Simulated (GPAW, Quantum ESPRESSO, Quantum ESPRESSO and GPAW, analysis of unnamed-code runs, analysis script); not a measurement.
**Do two programs agree on Al_i in AlH3 (R-3c)? (Quantum ESPRESSO and GPAW)**

How far apart do two plane-wave programs put the levels and formation energies of Al_i in AlH3 (R-3c)? Both take a cell of 64 host atoms with 1 Al put in.

Method: two programs on one cell, in Quantum ESPRESSO and GPAW.

## Step 1: The starting structure

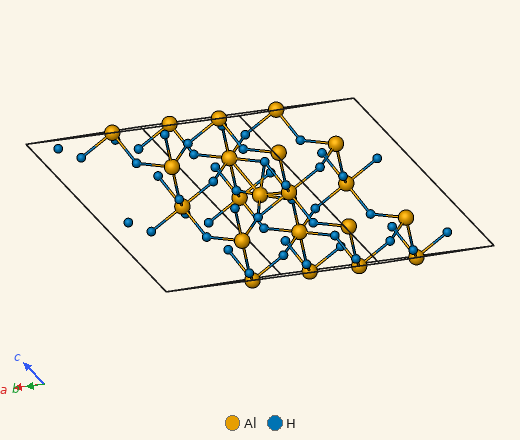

Start, viewed from a free direction; aluminium orange, hydrogen blue. Bonds to atoms that aren't drawn are left out. Some periodic images of atoms are drawn too.

The cell holds 65 atoms: 17 Al and 48 H. Its edges and angles: a = 9.315 Å, b = 9.315 Å, c = 9.315 Å, α = 55.6°, β = 55.6°, γ = 55.6°. It derives from AlH3 (space group R-3c). Nearest the centre at fractional (0.460, 0.107, 0.255): Al65 at 0.00 Å, H5 at 1.47 Å, H54 at 1.47 Å, H4 at 1.55 Å, H7 at 1.61 Å, Al1 at 1.64 Å, Al42 at 2.08 Å, H40 at 2.39 Å.

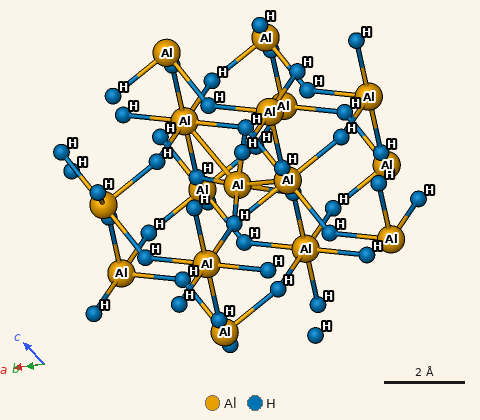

The atoms within 5 Å of the centre. Bonds to atoms that aren't drawn are left out.

Coordinates:

```xyz
65
Lattice="4.3441 2.5081 7.8486 -4.3441 2.5081 7.8486 0.0000 -5.0161 7.8486" Properties=species:S:1:pos:R:3 pbc="T T T"
Al    0.0000    0.0000    5.8865
Al    0.0000    0.0000    0.0000
H    -0.7544    1.2013    4.9054
H     1.4176    0.0527    4.9054
H     0.6631    1.2540    6.8675
H    -1.4176   -0.0527    6.8675
H     0.7544   -1.2013    6.8675
H    -0.6631   -1.2540    4.9054
Al    0.0000   -2.5081    9.8108
Al    0.0000   -2.5081    3.9243
H    -0.7544   -1.3067    8.8297
H     1.4176   -2.4553    8.8297
H     0.6631   -1.2540   10.7918
H    -1.4176   -2.5608   10.7918
H     0.7544   -3.7094   10.7918
H    -0.6631   -3.7621    8.8297
Al   -2.1720    1.2540    9.8108
Al   -2.1720    1.2540    3.9243
H    -2.9265    2.4553    8.8297
H    -0.7544    1.3067    8.8297
H    -1.5089    2.5081   10.7918
H    -3.5896    1.2013   10.7918
H    -1.4176    0.0527   10.7918
H    -2.8352    0.0000    8.8297
Al   -2.1720   -1.2540   13.7351
Al   -2.1720   -1.2540    7.8486
H    -2.9265   -0.0527   12.7540
H    -0.7544   -1.2013   12.7540
H    -1.5089    0.0000   14.7161
H    -3.5896   -1.3067   14.7161
H    -1.4176   -2.4553   14.7161
H    -2.8352   -2.5081   12.7540
Al    2.1720    1.2540    9.8108
Al    2.1720    1.2540    3.9243
H     1.4176    2.4553    8.8297
H     3.5896    1.3067    8.8297
H     2.8352    2.5081   10.7918
H     0.7544    1.2013   10.7918
H     2.9265    0.0527   10.7918
H     1.5089    0.0000    8.8297
Al    2.1720   -1.2540   13.7351
Al    2.1720   -1.2540    7.8486
H     1.4176   -0.0527   12.7540
H     3.5896   -1.2013   12.7540
H     2.8352    0.0000   14.7161
H     0.7544   -1.3067   14.7161
H     2.9265   -2.4553   14.7161
H     1.5089   -2.5081   12.7540
Al    0.0000    2.5081   13.7351
Al    0.0000    2.5081    7.8486
H    -0.7544    3.7094   12.7540
H     1.4176    2.5608   12.7540
H     0.6631    3.7621   14.7161
H    -1.4176    2.4553   14.7161
H     0.7544    1.3067   14.7161
H    -0.6631    1.2540   12.7540
Al    0.0000    0.0000   17.6594
Al    0.0000    0.0000   11.7729
H    -0.7544    1.2013   16.6783
H     1.4176    0.0527   16.6783
H     0.6631    1.2540   18.6404
H    -1.4176   -0.0527   18.6404
H     0.7544   -1.2013   18.6404
H    -0.6631   -1.2540   16.6783
Al    1.5304    0.1427    6.4488
```

Known beforehand: the electronic dielectric constant, (5.00, 5.00, 5.21) along x, y and z, and the static one, (11.75, 11.75, 14.61) along x, y and z, from a response run on this crystal (DFPT, PBEsol, ph.x of Quantum ESPRESSO) at that run's own cell.

The cell's shortest repeat is 8.7 Å.

## Step 2: Quantum ESPRESSO: the charge states

Each charge needs its own total energy at its own relaxed structure. The first state starts from small random displacements of the atoms near the defect, and the others from the structure of a charge already relaxed. A uniform background keeps charged cells neutral.

Method: Quantum ESPRESSO plane-wave DFT, PBEsol, GBRV 1.5 PBEsol potentials. One state in full; the table below says how the others differ.

Contents of pw.in:

```
&CONTROL
  calculation = 'relax'
  prefix = 'pwscf'
  outdir = './tmp'
  pseudo_dir = './pseudo'
  tprnfor = .true.
  disk_io = 'low'
  nstep = 70
  forc_conv_thr = 0.00097
  etot_conv_thr = 0.0001
/
&SYSTEM
  ibrav = 0
  nat = 65
  ntyp = 2
  ecutwfc = 40
  ecutrho = 324
  nbnd = 53
  occupations = 'fixed'
  tot_charge = 1
  nosym = .true.
/
&ELECTRONS
  conv_thr = 6d-08
  electron_maxstep = 100
  mixing_beta = 0.5
/
&IONS
  ion_dynamics = 'bfgs'
/
ATOMIC_SPECIES
Al    26.9815 al_pbesol_v1.uspp.F.UPF
H      1.0080 h_pbesol_v1.4.uspp.F.UPF
CELL_PARAMETERS angstrom
   4.3440843242    2.5080583060    7.8486105122
  -4.3440843242    2.5080583060    7.8486105122
   0.0000000000   -5.0161164122    7.8486105112
ATOMIC_POSITIONS crystal
Al     0.2470876659    0.2476014434    0.2569616695
Al     0.0000000000    0.0000000000    0.0000000000
[... 1 atom line left out ...]
H      0.3760236938    0.0481216615    0.1957527827
H      0.4483027203    0.3026231367    0.1202540620
[... 1 atom line left out ...]
H      0.3036606463    0.1191202828    0.4501714276
[... 32 atom lines left out ...]
H      0.5546949035    0.1961061293    0.3755556821
[... 1 atom line left out ...]
Al     0.4944312157    0.0002770632    0.5058895384
[... 4 atom lines left out ...]
H      0.8020628252    0.1251517145    0.9538782555
H      0.5424913178    0.2054631714    0.8742247812
Al     0.7436086490    0.7512390448    0.2548737660
[... 1 atom line left out ...]
H      0.6944261011    0.8784344112    0.0505441744
[... 2 atom lines left out ...]
H      0.6222204391    0.9582736626    0.2958702577
[... 10 atom lines left out ...]
Al     0.4584608117    0.1063025533    0.2508314862
K_POINTS crystal
1
0.25 0.25 0.25 1.0
```

Contents of pp_potential.in:

```
&INPUTPP
  prefix = 'pwscf'
  outdir = './tmp'
  filplot = 'potential.dat'
  plot_num = 11
/
&PLOT
  nfile = 1
  filepp(1) = 'potential.dat'
  iflag = 3
  output_format = 6
  fileout = 'potential.cube'
/
```

The run is started by

```sh
$ OMP_NUM_THREADS=1 mpirun -n 4 pw.x -in pw.in > pw.out
$ OMP_NUM_THREADS=1 mpirun -n 4 pp.x -in pp_potential.in > pp_potential.out
```

The program printed:

```text
[shortened: banners, details of potentials and solvers, and blank lines are left out]
     bravais-lattice index     =            0
     lattice parameter (alat)  =      17.6021  a.u.
     unit-cell volume          =    3462.3941 (a.u.)^3
     number of atoms/cell      =           65
     number of atomic types    =            2
     number of electrons       =        98.00
     number of Kohn-Sham states=           53
     kinetic-energy cutoff     =      40.0000  Ry
     charge density cutoff     =     324.0000  Ry
     scf convergence threshold =      6.0E-08
     mixing beta               =       0.5000
     number of iterations used =            8  plain     mixing
     energy convergence thresh.=      1.0E-04
     force convergence thresh. =      9.7E-04
     Exchange-correlation= SLA  PW   PSX  PSC
                           (   1   4  10   8   0   0   0)
     nstep                     =           70
     crystal axes: (cart. coord. in units of alat)
               a(1) = (   0.466373   0.269260   0.842612 )
[...]
new trust radius        =       0.5000000000 bohr
[...]
ATOMIC_POSITIONS (crystal)
Al               0.2130597228        0.2708437396        0.2567620804
[...]
Self-consistent Calculation
[...]
k = 0.0000-0.0000 0.2967 ( 14823 PWs)   bands (ev):
    -7.3433  -6.2799  -5.4326  -5.0009  -4.9652  -4.8575  -4.7969  -4.7745
[...]
highest occupied, lowest unoccupied level (ev):     4.5813    5.0484
!    total energy              =    -168.53822985 Ry
[...]
convergence has been achieved in   6 iterations
     Forces acting on atoms (cartesian axes, Ry/au):
     atom    1 type  1   force =     0.00067056    0.00060433   -0.00000170
[...]
Total force =     0.003410     Total SCF correction =     0.000017
[...]
bfgs converged in  51 scf cycles and  50 bfgs steps
[...]
End of BFGS Geometry Optimization
     Final energy             =    -168.5382298513 Ry
[...]
ATOMIC_POSITIONS (crystal)
Al               0.2140332415        0.2601510748        0.2718960956
[...]
JOB DONE.
```

Wall time 8.8 min (4 MPI ranks of Arm Neoverse V1, shared host); peak memory 1.1 GiB.

The runs, on 4 MPI ranks of Arm Neoverse V1, shared host:

```
charge  moment held (μB)                      k-points  occupations    outcome  force calls  largest force component (eV/Å)     time
    +1           no spin        one point at (¼, ¼, ¼)        fixed  converged           51                           0.017  8.8 min
    +1           no spin  2×2×2 shifted by half a step        fixed  converged            1                            0.11     34 s
    +3           no spin        one point at (¼, ¼, ¼)        fixed  converged           24                           0.015  3.5 min
    +3           no spin  2×2×2 shifted by half a step        fixed  converged            1                           0.075     34 s
    +2                 1        one point at (¼, ¼, ¼)        fixed  converged           17                           0.020  5.4 min
    +2                 1  2×2×2 shifted by half a step        fixed  converged            1                           0.068     81 s
     0                 1        one point at (¼, ¼, ¼)        fixed  converged           13                           0.022  4.3 min
     0                 1  2×2×2 shifted by half a step        fixed  converged            1                           0.088     92 s
```

## Step 3: GPAW: the charge states

Each charge needs its own total energy at its own relaxed structure. GPAW starts from the structures that Quantum ESPRESSO relaxed in the same cell. A uniform background keeps charged cells neutral.

Method: GPAW plane-wave PAW DFT, PBEsol. One state in full; the table below says how the others differ.

Contents of run.py:

```python
import numpy as np
from ase.io import read, write
from ase.parallel import parprint, world
from gpaw import GPAW, PW
from gpaw import setup_paths
from ase.optimize import BFGS

setup_paths.insert(0, '.')
atoms = read('POSCAR')
calc = GPAW(mode=PW(550),
            xc='PBEsol',
            kpts=[[0.25, 0.25, 0.25]],
            charge=1,
            occupations={'name': 'fermi-dirac', 'width': 0.001},
            nbands=57,
            convergence={'density': 1e-05, 'forces': 0.001},
            maxiter=150,
            symmetry='off',
            txt='gpaw.txt')
atoms.calc = calc
opt = BFGS(atoms, trajectory='relax.traj', logfile='-')
done = opt.run(fmax=0.025, steps=80)
parprint('Converged:', done)
energy = atoms.get_potential_energy()
forces = atoms.get_forces()
parprint(f'Energy: {energy:.6f} eV, largest force {np.linalg.norm(forces, axis=1).max():.4f} eV/A')
calc.write('gs.gpw')
write('final.xyz', atoms)
for s in range(calc.get_number_of_spins()):
    parprint('Levels (eV), spin', s, calc.get_eigenvalues(kpt=0, spin=s)[-16:].round(3))
field = calc.get_electrostatic_potential()
if world.rank == 0:
    np.save('potential.npy', field)
field = calc.get_pseudo_density()
if world.rank == 0:
    np.save('density.npy', field)
```

Contents of POSCAR:

```
Al H  Al H  Al H  Al H  Al H  Al H  Al H  Al H  Al
 1.0000000000000000
     4.3440843242390308    2.5080583060399326    7.8486105121096168
    -4.3440843242390308    2.5080583060399388    7.8486105121096168
     0.0000000000000000   -5.0161164121917476    7.8486105112058651
 Al  H   Al  H   Al  H   Al  H   Al  H   Al  H   Al  H   Al  H   Al 
   2   6   2   6   2   6   2   6   2   6   2   6   2   6   2   6   1
Direct
  0.2140332414900583  0.2601510748382502  0.2718960956140152
  0.0108163231461750 -0.0069533445285701  0.0101480185937988
  0.1990601231334193  0.3749466347209657  0.0546372024400738
  0.3705143128774156  0.0618843347267415  0.1977858451075464
  0.4534199152190800  0.2955455128430167  0.1295704501425587
[... 1 atom line left out ...]
  0.2970383124379065  0.1322791138155017  0.4509005043590574
[... 32 atom lines left out ...]
  0.5473166110371801  0.2029119958666355  0.3797718250438954
[... 1 atom line left out ...]
  0.4899126136288172  0.0073165814929344  0.5157177114102562
[... 4 atom lines left out ...]
  0.7931588445399498  0.1266582967688658  0.9589704750842046
  0.5597349381310907  0.1941273241832820  0.8758199455501646
[... 2 atom lines left out ...]
  0.6926823646950451  0.8729894337142750  0.0647240787599244
[... 2 atom lines left out ...]
  0.6235651618734059  0.9559388212647246  0.2988693508950400
[... 10 atom lines left out ...]
  0.5850112364883889  0.0872043992876839  0.0903259590969837
```

The run is started by

```sh
$ gpaw-setup -f PBEsol Al H
$ OMP_NUM_THREADS=1 mpirun -n 4 gpaw python run.py > stdout
```

The program printed:

```text
[shortened: banners, details of potentials and solvers, and blank lines are left out]
Input parameters:
  mode=PW(ecut=550.0),
  charge=1,
  convergence={'density': 1e-05, 'forces': 0.001},
  kpts=KPoints(kpts=array([[0.25, 0.25, 0.25]])),
  maxiter=150,
  nbands=57,
  occupations=Occupations(name='fermi-dirac', width=0.001),
  symmetry=Symmetry(point_group=False, time_reversal=False),
  xc=XC(name='PBEsol')
Atoms  # Å, Bohr magnetons
|    | symbol |         x |         y |         z |    initial magnetic moments |
|  0 |     Al | -0.200340 | -0.174581 |  5.855695 | ( 0.0000,  0.0000,  0.0000) |
[...]
Unit cell  # Å
| periodic |         x |         y |        z |  lengths |    angles |
|      yes |  4.344084 |  2.508058 | 7.848611 | 9.314618 | 55.598204 |
|      yes | -4.344084 |  2.508058 | 7.848611 | 9.314618 | 55.598204 |
|      yes |  0.000000 | -5.016116 | 7.848611 | 9.314618 | 55.598204 |
Number of symmetries: 1
[...]
Fermi level: 4.333
[...]
| band index |      eig [eV] | occ [0-2] |
|          0 |        -7.825 |     2.000 |
[...]
Gap: 0.456 eV
[...]
Forces  # eV/Ang
|        x |        y |        z |
|  0.02874 |  0.02300 |  0.00092 |  # Al   0
[...]
SCF iterations
|iter     | |      energy | eigst |  dens |force |
[...]
Converged in 8 steps
[...]
Energy contributions relative to reference atoms: (reference = -112619.903171)
Energy contributions:
  Kinetic:         229.921538
  Coulomb:        -223.615751
  Zero:             -0.164837
  External:          0.000000
  Xc:             -238.864518
  Entropy:          -0.000000
[...]
Free energy:    -232.723568
  Extrapolated:   -232.723568
[...]
Fermi level: 4.333
[...]
| band index |      eig [eV] | occ [0-2] |
|          0 |        -7.818 |     2.000 |
[...]
Gap: 0.454 eV
[...]
Forces  # eV/Ang
|        x |        y |        z |
| -0.00405 | -0.00454 |  0.00077 |  # Al   0
[key lines of the parts left out:]
dipole moment: (-26.266171, -16.551522, 24.692796)  # |e|*Ang
```

The runs, on 4 MPI ranks of Arm Neoverse V1, shared host:

| charge | moment held (μB) | k-points | occupations | outcome | force calls | largest force component (eV/Å) |
| --- | --- | --- | --- | --- | --- | --- |
| +1 | no spin | one point at (¼, ¼, ¼) | 0.001 eV wide | converged | 6 | 0.019 |
| +1 | no spin | 2×2×2 shifted by half a step | 0.001 eV wide | converged | 1 | 0.13 |
| +3 | no spin | one point at (¼, ¼, ¼) | 0.001 eV wide | converged | 1 | 0.022 |
| +3 | no spin | 2×2×2 shifted by half a step | 0.001 eV wide | converged | 1 | 0.082 |
| +2 | 1 | one point at (¼, ¼, ¼) | 0.001 eV wide | converged | 5 | 0.018 |
| +2 | 1 | 2×2×2 shifted by half a step | 0.001 eV wide | converged | 1 | 0.048 |
| 0 | 1 | one point at (¼, ¼, ¼) | 0.001 eV wide | converged | 3 | 0.024 |
| 0 | 1 | 2×2×2 shifted by half a step | 0.001 eV wide | converged | 1 | 0.15 |

## Step 4: Corrections

A charged cell interacts with its periodic copies and the background. The energy of a point charge, screened by the host's static dielectric constant, removes the leading part. The potential at far atoms (Gaussian weight of 0.7 Å), less the host's and less the model's, gives a shift, which enters times the charge. Each program has its own host run, band edges and elemental references.

Quantum ESPRESSO, by state, in eV:

| charge | moment (μB) | energy over the host, electrons at the valence top | point-charge term | shift at far sites | its spread | correction |
| --- | --- | --- | --- | --- | --- | --- |
| +1 | 0 | -90.398 | 0.206 | 0.258 | 0.189 | 0.464 |
| +3 | 0 | -97.094 | 1.851 | 0.165 | 0.208 | 2.345 |
| +2 | 1 | -93.778 | 0.823 | 0.208 | 0.198 | 1.239 |
| 0 | 1 | -86.484 | 0.000 | 0.341 | 0.156 | 0.000 |

GPAW, by state, in eV:

```csv
charge,moment (μB),"energy over the host, electrons at the valence top",point-charge term,shift at far sites,its spread,correction
+1,0,-3.739,0.206,0.234,0.192,0.440
+3,0,-10.447,1.851,0.124,0.214,2.222
+2,1,-7.125,0.823,0.182,0.204,1.186
0,1,0.036,0.000,0.314,0.156,0.000
```

## Step 5: Side by side

Gap and levels in eV, each from its own valence top; in brackets without the correction:

```csv
program,gap,(+3/+2),(+2/+1),(+1/0)
Quantum ESPRESSO,2.307,2.211 (3.316),2.605 (3.379),3.450 (3.914)
GPAW,2.353,2.287 (3.322),2.641 (3.386),3.334 (3.774)
```

Formation energies in eV, Fermi level at the valence top, the exchanged atoms taken from or given to their elements:

```csv
charge,Quantum ESPRESSO,GPAW,difference
+3,-4.070,-4.131,-0.061
+2,-1.859,-1.844,0.015
+1,0.745,0.796,0.051
0,4.196,4.130,-0.066
```

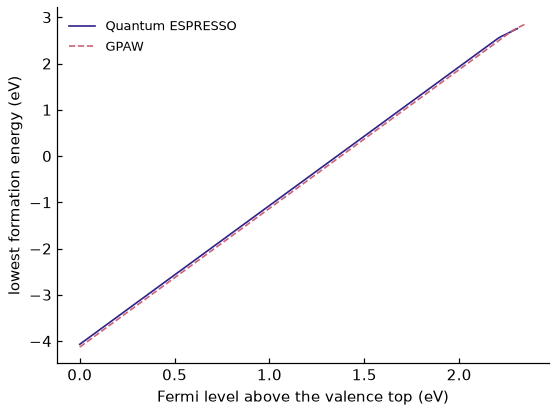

Lowest formation energy against the Fermi level, by program.

## Step 6: Results

```
difference in the gap                    : 0.046 eV
largest difference in a level            : 0.116 eV
largest difference in a formation energy : 0.066 eV
```

The corrected levels differ by at most 0.116 eV, at (+1/0), the gaps by 0.046 eV and the formation energies by 0.066 eV. Quantum ESPRESSO gives (+3/+2) at 2.21 eV from the valence top, in doubt (see the remarks), in a gap of 2.31 eV (charges 0 to +3 were run). GPAW gives (+3/+2) at 2.29 eV from the valence top, in doubt (see the remarks), in a gap of 2.35 eV (charges 0 to +3 were run). From the first structures the second relaxations gained at most 0.003 eV. The remarks that follow take the numbers of Quantum ESPRESSO. Of the steps between neighbouring charges, (+2/+1) (2.60 eV) and (+1/0) (3.45 eV) lie outside the gap. Where such a step puts a carrier into a host band, it costs more at these k-points than at the band edge (no band-filling term is applied), and its value means little; where the carrier stays bound, the too small gap or a large relaxation puts the step outside. (+3/+2) stands at 2.21 eV corrected and at 2.98 eV with the shift of the neutral cell alone; the second value is within 0.25 eV of a band edge or past it. The correction assumes a bound carrier. (+3/+2) lies within 0.15 eV of a band edge, inside the error of the method. At charge +2 the farther half of the atoms holds 41 % of the site moments, so the unpaired carrier is spread over the cell. At charge 0, +1 and +2 the highest filled level, taken at these k-points, reaches the height of the host's conduction bottom or passes it, so a bound state there is at best a resonance with the band. The largest move off an ideal site is 1.3 Å at charge +3 and 1.4 Å at +1; each charge was relaxed from one start, so a lower structure may have been missed. The added atom ends up to 1.3 Å from its starting site, where the model charge stands; other sites weren't tried, so a charge may sit in a place that isn't its lowest. The potential shift scatters over the far sites; times the charge that is up to 0.62 eV, a measure of how far the corrections hold. At the relaxations' single k-point the defect-free supercell missed the unit cell's energy by 0.02 eV an atom, so the energies were taken again on a 2×2×2 mesh, where forces reach 0.11 eV/Å: the structures are not quite minima there. Under Al-rich conditions the lowest formation energy of the charges run is negative for Fermi levels from 0.00 to 1.36 eV. Under H-rich conditions the lowest formation energy of the charges run is negative for Fermi levels from 0.00 to 1.30 eV. Where the chemical potentials rest on the H2 molecule, as in the limit rich in that element, it is taken at 0 K, with no correction of the binding and no zero-point energy. Core time for the states listed: 1.7 h with Quantum ESPRESSO, the first from displaced ideal sites and the others chained to it, on shared hosts. Agreement tests the programs, not the model: both share the functional, the cell, the sampling and the correction. Limits: periodic copies of the defect are only 8.7 Å apart; PBEsol makes the gap too small and tends to spread out bound carriers; force components of up to 0.15 eV/Å remain in a run at the final settings.

[Logs are printed without paths, hosts, clocks, repeated set-up lines and the standing remarks that a program may print on its own settings, such as how far it seeks lower states.]

[Hosts, paths, dates, database ids (printed as entryN), source tags and the programs' standing remarks are cut or masked in the printed files.]

[Where a table of states has a column of steps, it counts the stored structures, which are thinned; the runs took as many ionic steps or more.]

[For some hosts the program warned that the k-mesh of the response run may be too coarse for force constants and the static dielectric constant; such warnings are not shown here.]

[This study's Quantum ESPRESSO runs used version 7.5.]
